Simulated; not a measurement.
**Single-point calculation, with input and output: CH$_{5}$BGe (charge −3)**

The run: single-point calculation of CH$_{5}$BGe, charge −3, multiplicity 2. Method and program: UHF, rpa/def2-TZVPD.

Some settings of this run were made unusual or wrong on purpose. The geometry comes from this level: PBE0-D4/def2-TZVP.

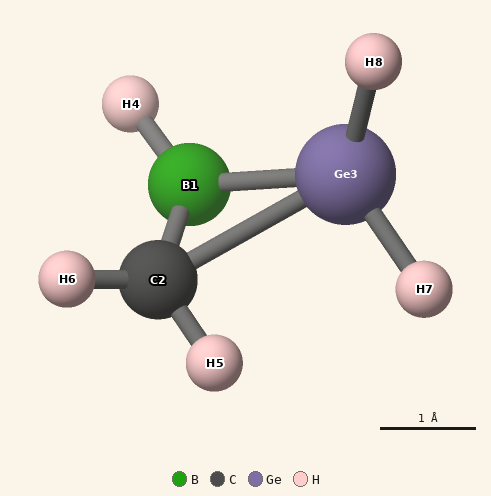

*The structure (ball-and-stick view, seen at a tilt; atoms are numbered from 1 in the order of the input). Sticks mark near contacts.*

Bond lengths as drawn: B–C 1.47 Å, B–Ge 1.96 Å, B–H 1.19 Å, C–Ge 2.27 Å, C–H 1.09 Å and Ge–H 1.53 to 1.54 Å.

**Input**
```yaml
crystal:
  periodic: [false, false, false]
  atoms:
    - {symbol: B, position_ang: [-0.933950, 0.395569, -0.543129]}
    - {symbol: C, position_ang: [-0.052609, 0.934251, 0.495870]}
    - {symbol: Ge, position_ang: [0.170428, -1.197689, -0.236550]}
    - {symbol: H, position_ang: [-1.388063, 0.841257, -1.545082]}
    - {symbol: H, position_ang: [0.104389, 0.511120, 1.486753]}
    - {symbol: H, position_ang: [0.444653, 1.897434, 0.381714]}
    - {symbol: H, position_ang: [0.495480, -1.785502, 1.142984]}
    - {symbol: H, position_ang: [1.251672, -1.653539, -1.238361]}
basis:
  gaussian: {orbitals: def2-TZVPD}
total_charge: -3
magnetization: {spin_polarized: true, initial_magnetization: 1}
hamiltonian: {xc: {name: HF}}
correlation: {method: rpa}
accuracy: high
```

Launched with:
```bash
dft run in.yaml --threads 2 --pin off --events-out ev --progress --plain --max-ram 4352MiB
```

**What the program printed**
```
Functional definition: HF
  name "HF"
  cite "Fock, Z. Phys. 61, 126 (1930) doi:10.1007/BF01340294"
  parent pbe
  exchange = exact_x
  correlation = 0
2851 factors; integrals over basis functions are off by at most 4.4e-9 eV
mean field evaluation 1: about -58216.1741 eV, gradient 5.3e1 eV
mean field evaluation 2: about -58215.8939 eV, gradient 5.3e1 eV
mean field evaluation 4: about -58238.8712 eV, gradient 8.4e0 eV
mean field evaluation 8: about -58240.0772 eV, gradient 5.2e-1 eV
mean field evaluation 16: about -58240.3294 eV, gradient 1.8e-3 eV
mean field evaluation 32: about -58239.1008 eV, gradient 3.7e0 eV
mean field evaluation 64: about -58240.1748 eV, gradient 5.1e-1 eV
mean field evaluation 96: about -58240.2601 eV, gradient 2.1e-1 eV
mean field evaluation 128: about -58240.2393 eV, gradient 3.3e-5 eV
mean field evaluation 160: about -58240.2333 eV, gradient 4.0e-1 eV
mean field evaluation 192: about -58239.9809 eV, gradient 1.4e-3 eV
mean field -58240.26214957 eV, -2140.2901573291 hartree, gradient 3.3e-8 eV, S^2 1.591223; 16 other end points of the search recorded, 0 dependent functions left out
11 core orbitals not correlated: weight in the atoms' cores, before any rotation towards them, 1.000 or more for the frozen orbitals, at most 0.000 for the correlated occupied ones
reference -58240.26214957 eV, -2140.2901573291 hartree; 15, 14 occupied and 147, 148 virtual orbitals, 2851 factors
Total energy: -58257.98042189 eV, -2140.9412918271 hartree
```

**Outcome**

- outcome: converged
- total energy: −58257.9804 eV
- mean-field energy: −58240.2621 eV
- ⟨S²⟩: 1.591
- SCF solution under orbital rotations: stable
- hardware: 2 threads of Arm Neoverse V1, 23 GiB of memory available, shared host
- wall time: 78 s (CPU time 2.5 min)
- peak memory: 1 GiB

**What went wrong**

A setting was made wrong on purpose: charge. The run converged all the same; its numbers are those of the faulty input and shouldn't be used. ⟨S²⟩ is 1.59 against 0.75 for a pure state: the solution is spin-contaminated.
